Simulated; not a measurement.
# Band structures of LiBr and RbBr

LiBr and RbBr in one structure type (Fm3̄m), both calculated with the PBE functional. They differ in one element alone, Li and Rb, which stand in one column of the periodic table. Each panel has its zero at its own valence-band top.

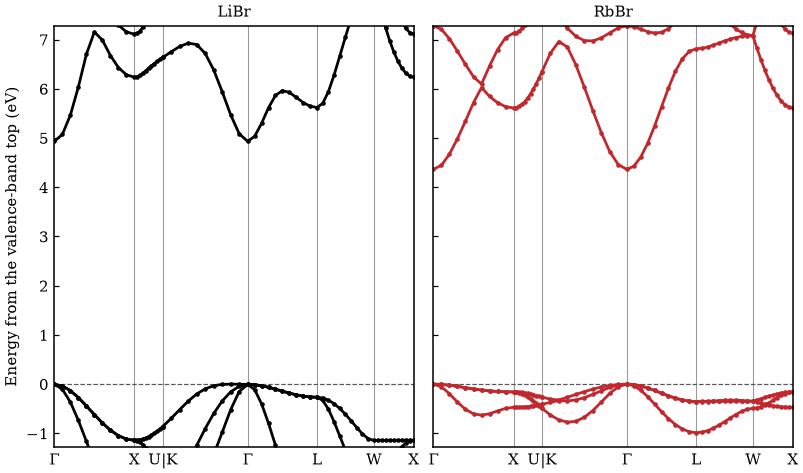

| compound | a (Å) | gap on the path (eV) | kind | valence top | conduction bottom |
| --- | --- | --- | --- | --- | --- |
| LiBr | 5.50 | 4.93 | nearly direct | between Γ and K (about 20 % of the way from Γ) | Γ |
| RbBr | 6.85 | 4.36 | direct | Γ | Γ |

From LiBr to RbBr the gap falls, from 4.93 to 4.36 eV. LiBr is nearly direct and RbBr is direct. Spin–orbit coupling is left out, which matters most for the heaviest of them.

Wall times of the underlying runs (SCF and bands, PBE, 2 atoms, cutoff 420 eV), all on 1 × NVIDIA GB200 (shared by up to 2 runs) with 24 threads of Arm Neoverse V2, shared host:

| formula | k-mesh | wall time |
| --- | --- | --- |
| LiBr | 8×8×8 | 2.1 s |
| RbBr | 6×6×6 | 2 s |
